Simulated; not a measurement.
# HgSe: electron bands, by element

HgSe, cubic, space group F4̄3m (No. 216); a = 6.078 Å. Calculated with the PBE functional (a plane-wave cutoff of 420 eV and 12 × 12 × 12 k-points). The size of the dots shows how much of each state lies on each element, as shares of the weight projected on atoms.

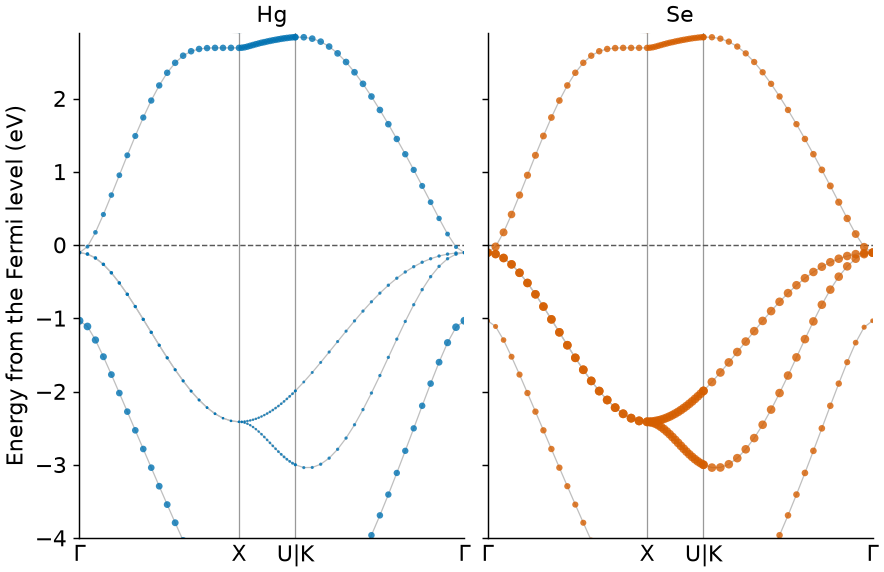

Within 0.3 eV of the Fermi level the states on these lines have 85 % of their weight on Se and 15 % on Hg. Spin–orbit coupling is left out; with Hg in the crystal it would split and shift some of these bands, gaps included.

Cost of the run (SCF and bands, PBE, HgSe, 2 atoms, k-mesh 12×12×12, cutoff 420 eV): 4.2 s of wall time on 4 threads of AMD EPYC 7R43 (Zen 3), shared host.
